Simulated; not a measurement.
# Diffusion barrier of N in Cs

Aim: the barrier when interstitial N hops to an equivalent place in Cs, in a supercell of 16 host sites. The ends are relaxed and joined by a climbing-image nudged elastic band.

Method: DFT PBEsol, scalar-relativistic, plane waves, PAW.

1 further run of the same task is left out (it didn't finish).

## Step 1: Starting point

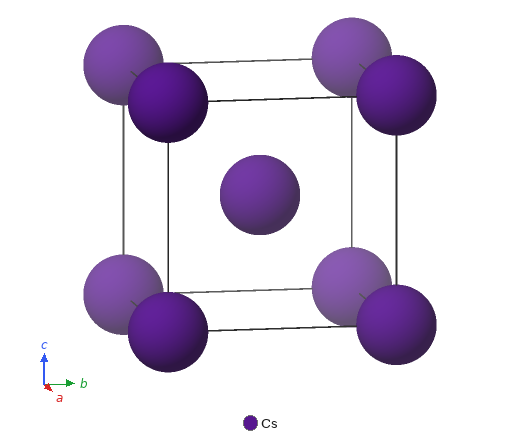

Start, viewed slightly off an axis; caesium purple. Atoms on the faces are drawn again on the opposite ones. The cell drawn here is the conventional one.

Coordinates:

```
CELL_PARAMETERS angstrom
-3.12847 3.12847 3.12847
3.12847 -3.12847 3.12847
3.12847 3.12847 -3.12847
ATOMIC_POSITIONS crystal
Cs 0.00000 0.00000 0.00000
```

Source of the structure: the Materials Project (structure only).

## Step 2: Probe: one point at the start

input.yaml reads:

```yaml
crystal:
  lattice:
    - [-3.1284650614, 3.1284650614, 3.1284650614]
    - [3.1284650614, -3.1284650614, 3.1284650614]
    - [3.1284650614, 3.1284650614, -3.1284650614]
  atoms:
    - { symbol: Cs, position: [0.0, 0.0, 0.0] }
basis:
  ecutwfc: 420
kpoints:
  mp_grid: { grid: [4, 4, 4] }
hamiltonian:
  xc: pbesol
scf:
  occupations: { method: gaussian, width: 0.1 }
output:
  forces: true
  stress: true
  eigenvalues: true
```

Started as:

```console
> dft run input.yaml --threads 4 --pin off --max-ram 8192MiB --backend cpu --events-out ev --progress --plain --runs-dir out
```

Output (excerpt; [...] marks lines left out):

```text
Warning: RAYON_NUM_THREADS=4 ignored (pool sized by the plan → 4); use --threads N
[...]
Pseudopotentials: kind: paw
Pseudopotential: Cs, paw, valence charge 9, recommended cutoff 420 eV (normal), Cs.paw
Functional definition: PBEsol
[...]
Crystal: 1 atoms, lattice volume = 122.477 Å³
Basis set: ecut = 420 eV, 2347 PW (Γ), exchange–correlation on 80×80×80 points (8 copies of the dense FFT grid, shifted against one another)
Bands: 9, of which v1, the nominal top of the filled ones, is band 5 counted from 1 (4 counted from 0)
Symmetry: 48 space group operations
Space group: Im-3m (ITA 229), of the structure as read, at distance tolerance 5.0e-5 Å
k-points: 8 of 64
[...]
SCF iter   6: F=-5585.744158 eV  HF=-5585.744158 eV  |F-HF|=6.37e-12  |Δ(HF+E_count)|=   2.35e-9  Δρ=9.82e-8  dr2=5.45e-12  ethr=2.08e-10  ⟨swp⟩=3.9  Hψ=320  notcnv=0
[...]
SCF converged after 6 iterations
Free energy (F): -5585.744158 eV
[...]
E sigma→0 (E₀):  -5585.731558 eV
Entropy (-TS):   -0.025201 eV (-25.201 meV/atom)
Fermi energy:    1.900947 eV
[...]
--- Forces (eV/Å), atoms counted from 1 ---
  atom   1  Cs    -0.00000000     0.00000000     0.00000000
[...]
--- Stress (GPa, compression-positive) ---
       -0.161394       0.000000      -0.000000
       -0.000000      -0.161394       0.000000
        0.000000       0.000000      -0.161394
  P = ⅓ Tr σ = -0.1614 GPa (-1.614 kbar)
--- Band table (eV; the first three rows and the last of 8) ---
  k-point 0: bands = ["-21.9964", "-8.7204", "-8.7204", "-8.7204", "0.2750", "4.3547", "4.3547", "4.3547", "5.1819"]
[...]
```

Wall time 0.39 s (4 threads of Intel Xeon 6975P-C (Granite Rapids), shared host); peak memory 0.4 GiB.

The probe gives pressure -0.2 GPa, largest force 0.00 eV/Å, gap on this mesh none (metal). The gap decides the next run's mesh: 10×10×10 points.

## Step 3: The relaxation

Edit input.yaml of step 2 so:

```diff
@@ -10,3 +10,3 @@
 kpoints:
-  mp_grid: { grid: [4, 4, 4] }
+  mp_grid: { grid: [10, 10, 10] }
 hamiltonian:
@@ -19 +19,10 @@
   eigenvalues: true
+  write_density: true
+  write_potential: true
+  elf: true
+  volumetric_format: npy
+relax:
+  adjacent_minimum: "off"
+  f_tol: 0.005
+  max_steps: 80
+  cell: { stress_tol: 0.05 }
```

Started as:

```console
> dft run input.yaml --threads 4 --pin off --max-ram 8192MiB --backend cpu --events-out ev --progress --plain --runs-dir out
```

Output:

```text
Warning: RAYON_NUM_THREADS=4 ignored (pool sized by the plan → 4); use --threads N
Engine: dft, x86_64-unknown-linux-gnu
Pseudopotentials: kind: paw
Pseudopotential: Cs, paw, valence charge 9, recommended cutoff 420 eV (normal), Cs.paw
Functional definition: PBEsol
  exchange = pbesol_x
  correlation = pbesol_c
Crystal: 1 atoms, lattice volume = 122.477 Å³
Basis set: ecut = 420 eV, 2347 PW (Γ), exchange–correlation on 80×80×80 points (8 copies of the dense FFT grid, shifted against one another)
Bands: 9, of which v1, the nominal top of the filled ones, is band 5 counted from 1 (4 counted from 0)
Symmetry: 48 space group operations
Space group: Im-3m (ITA 229), of the structure as read, at distance tolerance 5.0e-5 Å
k-points: 47 of 1000
Non-local potential: Cs, projectors of the file, l = 0: 3, l = 1: 2, l = 2: 2, l = 3: 2
PAW form: soft (Blöchl's): semilocal exchange-correlation on the pseudo side does not see the compensation charge
PAW frozen core: Cs, regenerated for the run's functional, and the local potential with it (the file was generated under x = pbe(κ = 0.804, μ = 0.2195149727645171), c = pbe(β = 0.06672455060314922))
PAW one-centre angular grid: Cs, 194 points (default); XC on 64 Gauss nodes
Initial density: superposition of atomic densities (neutral atoms: chi_scale 0, normalization atom), corrected by the library's trained network
Initial wavefunctions: pseudopotential atomic-orbital guess
Functional: x = pbesol(κ = 0.804, μ = 0.12345679012345678), c = pbesol(β = 0.046)
SCF iter   1: F=—  HF=-5585.785252 eV  |F-HF|=—  |Δ(HF+E_count)|=         —  Δρ=4.82e-4  dr2=3.08e-4  ethr=1.77e-3  ⟨swp⟩=6.0  Hψ=3472  notcnv=0
preconditioner: auto → Kerker (q_TF=auto, 1.766 Å⁻¹)  [metal: Δε(μ)=0.052 eV  Ē_g=2.640 eV  σ=0.100 eV  W_gap=0.28  n_scr=12 (ndim 8)  ℏωp=3.4 eV  f_vac=0.000  D(μ)=1.81/eV (n_scr^D=12)]
SCF iter   2: F=—  HF=-5585.785600 eV  |F-HF|=—  |Δ(HF+E_count)|=   3.48e-4  Δρ=3.01e-4  dr2=1.49e-4  ethr=3.42e-6  ⟨swp⟩=2.2  Hψ=1024  notcnv=0
SCF iter   3: F=—  HF=-5585.785671 eV  |F-HF|=—  |Δ(HF+E_count)|=   7.14e-5  Δρ=8.99e-5  dr2=1.07e-5  ethr=1.65e-6  ⟨swp⟩=2.0  Hψ=627  notcnv=0
SCF iter   4: F=—  HF=-5585.785672 eV  |F-HF|=—  |Δ(HF+E_count)|=   3.65e-7  Δρ=3.48e-5  dr2=4.19e-6  ethr=1.18e-7  ⟨swp⟩=2.0  Hψ=622  notcnv=0
SCF iter   5: F=—  HF=-5585.785671 eV  |F-HF|=—  |Δ(HF+E_count)|=   1.16e-7  Δρ=1.49e-5  dr2=2.97e-7  ethr=4.66e-8  ⟨swp⟩=2.5  Hψ=583  notcnv=0
SCF iter   6: F=-5585.785671 eV  HF=-5585.785671 eV  |F-HF|=5.09e-9  |Δ(HF+E_count)|=   8.94e-8  Δρ=1.36e-6  dr2=3.06e-9  ethr=1.11e-9  ⟨swp⟩=9.7  Hψ=3033  notcnv=0
SCF 1 converged in 6 iterations: F = -5585.785671 eV  dr2 = 3.06e-9
relax step   1: F+E_penalty+E_count = -5585.78567149 eV  Δ(F+E_penalty+E_count) = +0.000e0 eV  max|allowed force component| = 0.000e0 eV/Å  Δτ_max = 0.0000 Å  P = -0.200 GPa  Ω = 122.477 Å³  (6 SCF iters, dr2 threshold 1.00e-7 eV, accepted)
[... 9 lines left out ...]
relax step   2: F+E_penalty+E_count = -5585.78673041 eV  Δ(F+E_penalty+E_count) = -1.059e-3 eV  max|allowed force component| = 0.000e0 eV/Å  Δτ_max = 0.0000 Å  P = -0.190 GPa  Ω = 121.607 Å³  energy of the carried Pulay correction = +8.167e-7 eV  (3 SCF iters, dr2 threshold 9.97e-8 eV, accepted)
[... 10 lines left out ...]
relax step   3: F+E_penalty+E_count = -5585.79485241 eV  Δ(F+E_penalty+E_count) = -8.122e-3 eV  max|allowed force component| = 0.000e0 eV/Å  Δτ_max = 0.0000 Å  P = +0.037 GPa  Ω = 106.696 Å³  energy of the carried Pulay correction = +1.578e-5 eV  (5 SCF iters, dr2 threshold 9.03e-8 eV, accepted)
[... 13 lines left out ...]
relax step   4: F+E_penalty+E_count = -5585.79507007 eV  Δ(F+E_penalty+E_count) = -2.177e-4 eV  max|allowed force component| = 0.000e0 eV/Å  Δτ_max = 0.0000 Å  P = -0.005 GPa  Ω = 108.891 Å³  energy of the carried Pulay correction = +1.346e-5 eV  (7 SCF iters, accepted)
[... 8 lines left out ...]
relax step   5: F+E_penalty+E_count = -5585.79505250 eV  Δ(F+E_penalty+E_count) = +1.757e-5 eV  max|allowed force component| = 0.000e0 eV/Å  Δτ_max = 0.0000 Å  P = -0.004 GPa  Ω = 108.891 Å³  stress off target by 4.49e-3 GPa  SCF on the basis re-selected at this cell (its energy is not comparable with the rows above)  (3 SCF iters)
basis re-selected at this cell: Δ(F+E_penalty+E_count) = +1.757e-5 eV, ΔP = +0.000 GPa vs the last step (what re-selecting the basis moved, of the pressure what is left beyond the Pulay correction that the steps carried, after the strain that the cell walked since its last selection, with what the two solves' SCF thresholds leave and, on support functions, any second-order correction that the steps lacked; it is no measure of the basis error at this ecutwfc). The dense FFT grid was sized anew with the basis: this SCF ran on 36×36×36 points, the steps before it on 40×40×40, so part of this shift can come from that change (see relax.cell in the input reference). This SCF's stress stands 4.49e-3 GPa from its target on what of the cell is left free (relax.cell.stress_tol is 5.00e-2 GPa) and its largest allowed force component is 0.00e0 eV/Å (relax.f_tol is 5.00e-3 eV/Å): within both
SCF converged after 3 iterations
Free energy (F): -5585.795052 eV
Harris-Foulkes:  -5585.795052 eV  (|F-HF|=0.00e0)
Internal energy: -5585.785650 eV  (E = F + TS)
E sigma→0 (E₀):  -5585.790351 eV
Entropy (-TS):   -0.009402 eV (-9.402 meV/atom)
Fermi energy:    2.386472 eV
--- Per-component energies (eV) ---
  E_band       = -90.343773
  E_kinetic    = 140.967285
  E_local      = -384.627259  (includes V_loc(G=0)·N_el)
  E_nonlocal   = 31.296139
  E_hartree    = 134.073676
  E_xc         = -171.302317
  E_vxc        = -124.275428  (∫ρ·V_xc dr)
  E_paw        = -4983.580498  (= ΣΔE_a)
  E_vpaw       = -21.851878  (= ΣTr[D̂ρ^β])
  E_aug_tail   = -0.000001  (compensation charges beyond the density's cutoff)
  E_ewald      = -352.756834
  E_core_change = 0.144160  (= ΣΔE_core)
  E_smearing   = -0.009402  (= −TS)
  E_closure    = -0.000000  (closes the sum)
  Σ components = -5585.795052   (vs F -5585.795052, Δ=0.00e0)
--- Forces (eV/Å), atoms counted from 1 ---
  atom   1  Cs     0.00000000    -0.00000000    -0.00000000
  max |Σ_I F_I| component: 1.97e-30 eV/Å
--- Stress (GPa, compression-positive) ---
       -0.004488      -0.000000       0.000000
       -0.000000      -0.004488       0.000000
        0.000000      -0.000000      -0.004488
  P = ⅓ Tr σ = -0.0045 GPa (-0.045 kbar)
--- Band table (eV; the first three rows and the last of 47) ---
  k-point 0: bands = ["-21.4367", "-8.1429", "-8.1429", "-8.1429", "0.6420", "4.9134", "4.9134", "4.9134", "5.8275"]
  k-point 1: bands = ["-21.4359", "-8.1595", "-8.1482", "-8.1430", "0.7590", "4.7864", "4.7982", "5.0299", "5.6408"]
  k-point 2: bands = ["-21.4337", "-8.2023", "-8.1621", "-8.1431", "1.0916", "4.3793", "4.5173", "5.3740", "5.6019"]
  k-point 46: bands = ["-21.4212", "-8.2609", "-8.2609", "-8.2609", "2.9943", "2.9943", "5.5033", "5.5033", "5.5033"]
--- Relaxed structure (4 steps of the walk, 4 accepted, 1 SCFs on fresh bases) ---
  F+E_penalty+E_count = -5585.79505250 eV   max|allowed force component| = 0.000e0 eV/Å   (the final SCF, on the basis selected at the relaxed cell)
  cell:  # Å, volume = 108.8915 Å³
    - [-3.0082318594155835, 3.0082318594155835, 3.0082318594155835]
    - [3.0082318594155835, -3.0082318594155835, 3.0082318594155835]
    - [3.0082318594155835, 3.0082318594155835, -3.0082318594155835]
  atoms:
    - { symbol: Cs, position: [0.0, 0.0, 0.0] }
```

Wall time 3.3 s (4 threads of Intel Xeon 6975P-C (Granite Rapids), shared host); peak memory 0.49 GiB.

Step by step:

```
step  E - E(step 1) (eV/cell)  largest force component (eV/Å)  pressure (GPa)  volume (Å³)
   1                   0.0000                          0.0000           -0.20       122.48
   2                  -0.0011                          0.0000           -0.19       121.61
   3                  -0.0092                          0.0000            0.04       106.70
   4                  -0.0094                          0.0000            0.00       108.89
   5                  -0.0094                          0.0000            0.00       108.89
```

Step 1 is the start. Step 5 repeats the geometry before it on a plane-wave basis chosen anew for that cell, so its energy need not be comparable with the rows above.

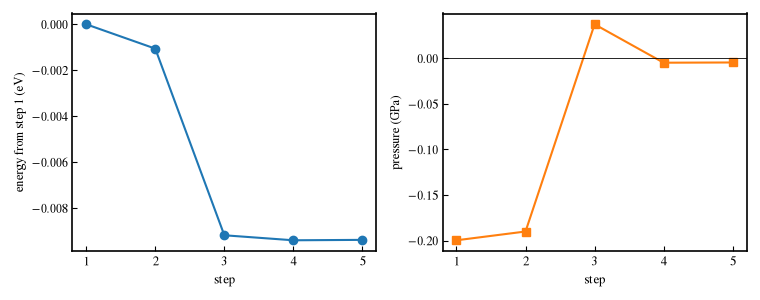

Energy and pressure along the relaxation.

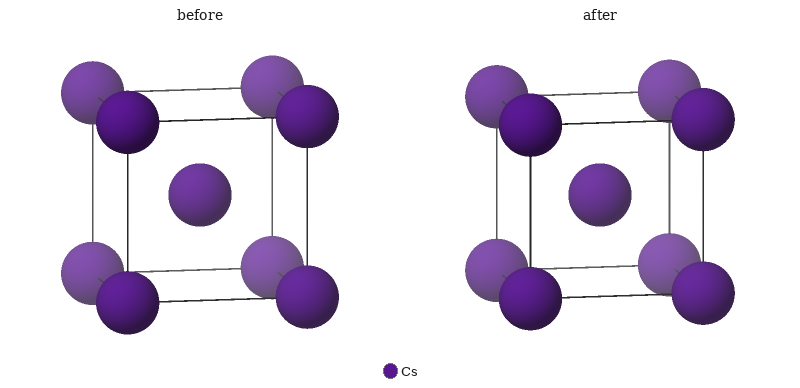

Before and after, at one scale.

Lengths and angles in the start's conventional setting:

|  | before | after | change |
| --- | --- | --- | --- |
| a (Å) | 6.257 | 6.016 | -3.8 % |
| b (Å) | 6.257 | 6.016 | -3.8 % |
| c (Å) | 6.257 | 6.016 | -3.8 % |
| volume (Å³/atom) | 122.48 | 108.89 | -11.1 % |
| shortest distance (Å) | 5.419 | 5.210 | -3.8 % |
| space group (0.01 Å) | Im-3m | Im-3m | same |

The run keeps the 48 symmetry operations of the start, so it could not have lowered the symmetry.

The maps below are laid out on this run's own conventional cell (a, b, c = 6.016, 6.016, 6.016 Å).

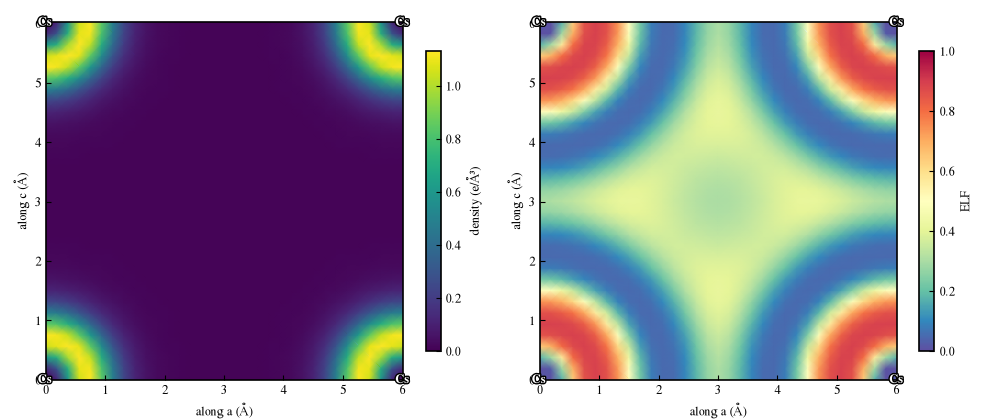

Density (left) and ELF (right) in a lattice plane of the grid's cell (edges 6.02 and 6.02 Å, at 0.000 of the third edge), which holds Cs. Only atoms in the plane are labelled. Both are smooth fields of the valence electrons: close to the nuclei they are not physical.

## Step 4: Relaxation repeated from the new cell

input.yaml reads:

```yaml
crystal:
  lattice:
    - [-3.0082318594, 3.0082318594, 3.0082318594]
    - [3.0082318594, -3.0082318594, 3.0082318594]
    - [3.0082318594, 3.0082318594, -3.0082318594]
  atoms:
    - { symbol: Cs, position: [0.0, 0.0, 0.0] }
basis:
  ecutwfc: 420
kpoints:
  mp_grid: { grid: [10, 10, 10] }
hamiltonian:
  xc: pbesol
scf:
  occupations: { method: gaussian, width: 0.1 }
output:
  forces: true
  stress: true
  eigenvalues: true
relax:
  adjacent_minimum: "off"
  f_tol: 0.005
  max_steps: 80
  cell: { stress_tol: 0.05 }
```

Started as:

```console
> dft run input.yaml --threads 4 --pin off --max-ram 8192MiB --backend cpu --events-out ev --progress --plain --runs-dir out
```

Output (excerpt; [...] marks lines left out):

```text
Warning: RAYON_NUM_THREADS=4 ignored (pool sized by the plan → 4); use --threads N
[...]
Pseudopotentials: kind: paw
Pseudopotential: Cs, paw, valence charge 9, recommended cutoff 420 eV (normal), Cs.paw
Functional definition: PBEsol
[...]
Crystal: 1 atoms, lattice volume = 108.891 Å³
Basis set: ecut = 420 eV, 2123 PW (Γ), exchange–correlation on 72×72×72 points (8 copies of the dense FFT grid, shifted against one another)
[...]
--- Relaxed structure (1 steps of the walk, 1 accepted, 1 SCFs on fresh bases) ---
  F+E_penalty+E_count = -5585.79505250 eV   max|allowed force component| = 0.000e0 eV/Å   (the final SCF, on the basis selected at the relaxed cell)
  cell:  # Å, volume = 108.8915 Å³
    - [-3.0082318594, 3.0082318594, 3.0082318594]
    - [3.0082318594, -3.0082318594, 3.0082318594]
    - [3.0082318594, 3.0082318594, -3.0082318594]
  atoms:
    - { symbol: Cs, position: [0.0, 0.0, 0.0] }
```

Run time: 1.3 s. Hardware: 4 threads of Intel Xeon 6975P-C (Granite Rapids), shared host; peak memory 0.46 GiB.

The steps of the relaxation:

| step | E - E(step 1) (eV/cell) | largest force component (eV/Å) | pressure (GPa) | volume (Å³) |
| --- | --- | --- | --- | --- |
| 1 | 0.0000 | 0.0000 | 0.00 | 108.89 |
| 2 | 0.0000 | 0.0000 | 0.00 | 108.89 |

Step 1 is the start. Step 2 repeats the geometry before it on a plane-wave basis chosen anew for that cell, so its energy need not be comparable with the rows above.

Lengths and angles in the start's conventional setting:

|  | before | after | change |
| --- | --- | --- | --- |
| a (Å) | 6.016 | 6.016 | 0.0 % |
| b (Å) | 6.016 | 6.016 | 0.0 % |
| c (Å) | 6.016 | 6.016 | 0.0 % |
| volume (Å³/atom) | 108.89 | 108.89 | 0.0 % |
| shortest distance (Å) | 5.210 | 5.210 | 0.0 % |
| space group (0.01 Å) | Im-3m | Im-3m | same |

Forces and stress were held to the start's 48 operations: a distortion of lower symmetry was not tested.

## Step 5: Changed: mixing.algorithm anderson, mixing.beta 0.3

Edit input.yaml of step 4 so:

```diff
@@ -15,10 +15,6 @@
   occupations: { method: gaussian, width: 0.1 }
+  mixing: { algorithm: anderson, beta: 0.3 }
 output:
   forces: true
+  eigenvalues: true
   stress: true
-  eigenvalues: true
-relax:
-  adjacent_minimum: "off"
-  f_tol: 0.005
-  max_steps: 80
-  cell: { stress_tol: 0.05 }
```

Started as:

```console
> dft run input.yaml --threads 4 --pin off --max-ram 8192MiB --backend cpu --events-out ev --progress --plain --runs-dir out
```

Output (excerpt; [...] marks lines left out):

```text
Warning: RAYON_NUM_THREADS=4 ignored (pool sized by the plan → 4); use --threads N
[...]
Pseudopotentials: kind: paw
Pseudopotential: Cs, paw, valence charge 9, recommended cutoff 420 eV (normal), Cs.paw
Functional definition: PBEsol
[...]
Crystal: 1 atoms, lattice volume = 108.891 Å³
Basis set: ecut = 420 eV, 2123 PW (Γ), exchange–correlation on 72×72×72 points (8 copies of the dense FFT grid, shifted against one another)
[...]
Fermi energy:    2.386467 eV
[...]
--- Forces (eV/Å), atoms counted from 1 ---
  atom   1  Cs     0.00000000    -0.00000000     0.00000000
[...]
--- Stress (GPa, compression-positive) ---
       -0.004458       0.000000       0.000000
       -0.000000      -0.004458      -0.000000
        0.000000       0.000000      -0.004458
  P = ⅓ Tr σ = -0.0045 GPa (-0.045 kbar)
--- Band table (eV; the first three rows and the last of 47) ---
  k-point 0: bands = ["-21.4370", "-8.1431", "-8.1431", "-8.1431", "0.6420", "4.9135", "4.9135", "4.9135", "5.8275"]
[...]
```

It took 0.67 s on 4 threads of Intel Xeon 6975P-C (Granite Rapids), shared host; peak memory 0.44 GiB.

| run | ending | energy change | pressure (GPa) | gap (eV) | force (eV/Å) | cycles | time |
| --- | --- | --- | --- | --- | --- | --- | --- |
| step 4 | converged | 0 | 0.0 | 0.00 | 0.00 | - | 1.3 s |
| variant | converged | 0.0 meV/atom | 0.0 | 0.00 | 0.00 | 6 | 0.67 s |

The changed mixing doesn't alter the result here (within 0.5 meV/atom).

## Step 6: Relaxing the first end

The supercell's rows are 0 2 2; 2 0 2; 2 2 0 in vectors of the relaxed cell. Atom 17 is the N that will move.

input.yaml reads:

```yaml
crystal:
  lattice:
    - [12.0329274376, 0.0, 0.0]
    - [0.0, 12.0329274376, 0.0]
    - [0.0, 0.0, 12.0329274376]
  atoms:
    - { symbol: Cs, position: [0.0, 0.0, 0.0] }
    - { symbol: Cs, position: [0.5, 0.0, 0.0] }
    - { symbol: Cs, position: [0.0, 0.5, 0.0] }
    - { symbol: Cs, position: [0.0, 0.0, 0.5] }
    - { symbol: Cs, position: [0.25, 0.25, 0.25] }
    - { symbol: Cs, position: [0.5, 0.5, 0.0] }
    - { symbol: Cs, position: [0.5, 0.0, 0.5] }
    - { symbol: Cs, position: [0.75, 0.25, 0.25] }
    - { symbol: Cs, position: [0.0, 0.5, 0.5] }
    - { symbol: Cs, position: [0.25, 0.75, 0.25] }
    - { symbol: Cs, position: [0.25, 0.25, 0.75] }
    - { symbol: Cs, position: [0.5, 0.5, 0.5] }
    - { symbol: Cs, position: [0.75, 0.75, 0.25] }
    - { symbol: Cs, position: [0.75, 0.25, 0.75] }
    - { symbol: Cs, position: [0.25, 0.75, 0.75] }
    - { symbol: Cs, position: [0.75, 0.75, 0.75] }
    - { symbol: "N", position: [0.2540091671, 0.1335147203, -0.0043073709] }
basis:
  ecutwfc: 420
  xc_grid: 2
kpoints:
  mp_grid: { grid: [2, 2, 2], shift: [0.5, 0.5, 0.5] }
hamiltonian:
  xc: pbesol
scf:
  occupations: { method: gaussian, width: 0.1 }
output:
  forces: true
  stress: false
  eigenvalues: true
  write_density: true
  write_potential: true
  elf: true
  volumetric_format: npy
relax:
  adjacent_minimum: "off"
  f_tol: 0.02
  max_steps: 60
```

Started as:

```console
> dft run input.yaml --threads 4 --pin off --max-ram 8192MiB --backend cpu --events-out ev --progress --plain --runs-dir out
```

Output (excerpt; [...] marks lines left out):

```text
Warning: RAYON_NUM_THREADS=4 ignored (pool sized by the plan → 4); use --threads N
[...]
Pseudopotentials: kind: paw
Pseudopotential: Cs, paw, valence charge 9, recommended cutoff 420 eV (normal), Cs.paw
Pseudopotential: N, paw, valence charge 5, recommended cutoff 420 eV (normal), N.paw
Functional definition: PBEsol
[...]
Crystal: 17 atoms, lattice volume = 1742.264 Å³
[...]
relax step   5: F+E_penalty+E_count = -89749.59286632 eV  Δ(F+E_penalty+E_count) = -1.028e-1 eV  max|allowed force component| = 6.105e-2 eV/Å  Δτ_max = 0.1841 Å  (6 SCF iters, dr2 threshold 3.50e-5 eV, accepted)
[...]
relax step   6: F+E_penalty+E_count = -89749.59973829 eV  Δ(F+E_penalty+E_count) = -6.872e-3 eV  max|allowed force component| = 4.665e-2 eV/Å  Δτ_max = 0.0697 Å  (7 SCF iters, accepted)
[...]
SCF iter   3: F=—  HF=-89749.602505 eV  |F-HF|=—  |Δ(HF+E_count)|=   5.14e-4  Δρ=1.22e-4  dr2=2.93e-4  ethr=2.45e-6  ⟨swp⟩=2.0  Hψ=584  notcnv=0  defer=20
```

(Part 1 of 3 ends here.)
